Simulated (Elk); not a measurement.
```cif
data_structure
_symmetry_space_group_name_H-M 'P 1'
_symmetry_Int_Tables_number 1
_cell_length_a 3.1350
_cell_length_b 3.1350
_cell_length_c 25.2389
_cell_angle_alpha 90.000
_cell_angle_beta 90.000
_cell_angle_gamma 109.471
_cell_volume 233.87
loop_
_atom_site_label
_atom_site_type_symbol
_atom_site_fract_x
_atom_site_fract_y
_atom_site_fract_z
_atom_site_occupancy
Zr1 Zr 0.50000 0.50000 0.29716 1
Zr2 Zr 0.00000 0.00000 0.39858 1
Zr3 Zr 0.50000 0.50000 0.50000 1
Zr4 Zr 0.00000 0.00000 0.60142 1
Zr5 Zr 0.50000 0.50000 0.70284 1
```

Not relaxed (largest force 0.6 eV/Å).

These are results of Kohn-Sham DFT of a periodic cell, PBE, APW+lo in Elk 11.2.3 (patched build), not measurements.

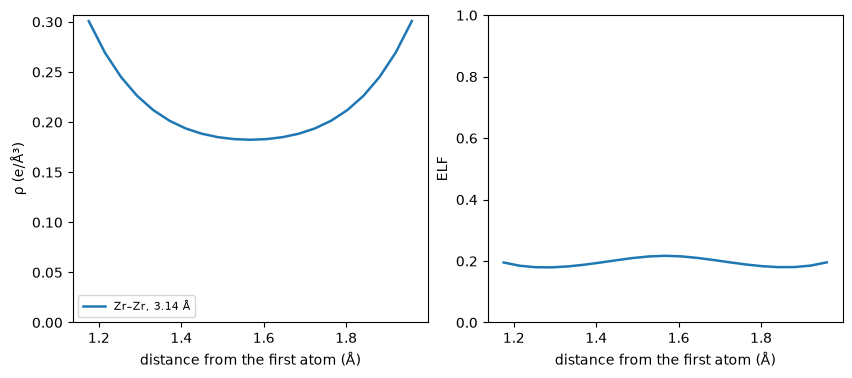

Zr (slab). Electron density and electron localisation function along straight lines between neighbouring atoms. The curves leave out the atomic cores.

**What can be read from the curves?**

Zr–Zr (3.14 Å): ρ at the midpoint is about 0.18 e/Å³; the ELF is about 0.20 at the midpoint; no shared electron pair shows on this line.

Time and hardware: the PBE single point behind this (5 atoms in its input) needed 64 s of wall time on 8 threads of Arm Neoverse V1. Command: `OMP_NUM_THREADS=8 elk`. The host was shared with other jobs.
